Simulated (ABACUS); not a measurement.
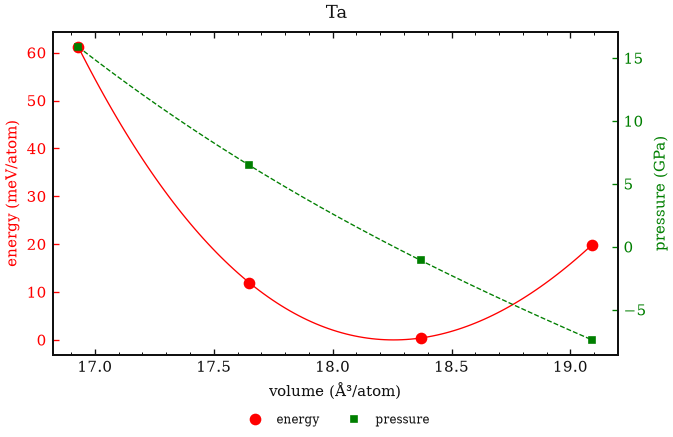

Energy and pressure against volume for Ta, space group Im-3m (No. 229).

A third-order Birch–Murnaghan fit gives V0 = 18.26 Å³/atom, B0 = 180 GPa and B′ = 4.0. The energy is 61.19 meV/atom at volume 16.93 Å³/atom and 19.87 meV/atom at 19.09 Å³/atom; the lowest computed point is at volume 18.37 Å³/atom (0.40 meV/atom), and no other minimum shows. The pressure falls from 15.89 GPa at volume 16.93 Å³/atom to −7.40 GPa at 19.09 Å³/atom, and changes sign near 18.27 Å³/atom.

Calculation (ABACUS 3.10.1): DFT in plane waves or numerical atomic orbitals with pseudopotentials, no spin polarisation; energies at scaled volumes of the given cell, shape and fractions fixed, counted from the fit's minimum, third-order Birch-Murnaghan fit. Level: PW91.

| setting | value |
| --- | --- |
| k mesh | 9×9×9 |
| occupations | Fermi–Dirac |
| smearing width | 0.05 eV |
| potentials | SPMS ONCV 1.0 PBE |
| wave cutoff | 816.3 eV |
| density cutoff | 3265 eV |
| program settings | basis pw |

The given structure:
```cif
data_structure
_symmetry_space_group_name_H-M 'P 1'
_symmetry_Int_Tables_number 1
_cell_length_a 2.8601
_cell_length_b 2.8601
_cell_length_c 2.8601
_cell_angle_alpha 109.471
_cell_angle_beta 109.471
_cell_angle_gamma 109.471
_cell_volume 18.01
loop_
_atom_site_label
_atom_site_type_symbol
_atom_site_fract_x
_atom_site_fract_y
_atom_site_fract_z
_atom_site_occupancy
Ta1 Ta 0.00000 0.00000 0.00000 1
```

Timing: 4 of the runs behind this (PW91 equation of state) needed 1.9 to 2.1 s of wall time each, on 4 MPI ranks of Intel Xeon Platinum 8488C (Sapphire Rapids). The hosts were shared, so the times are rough.
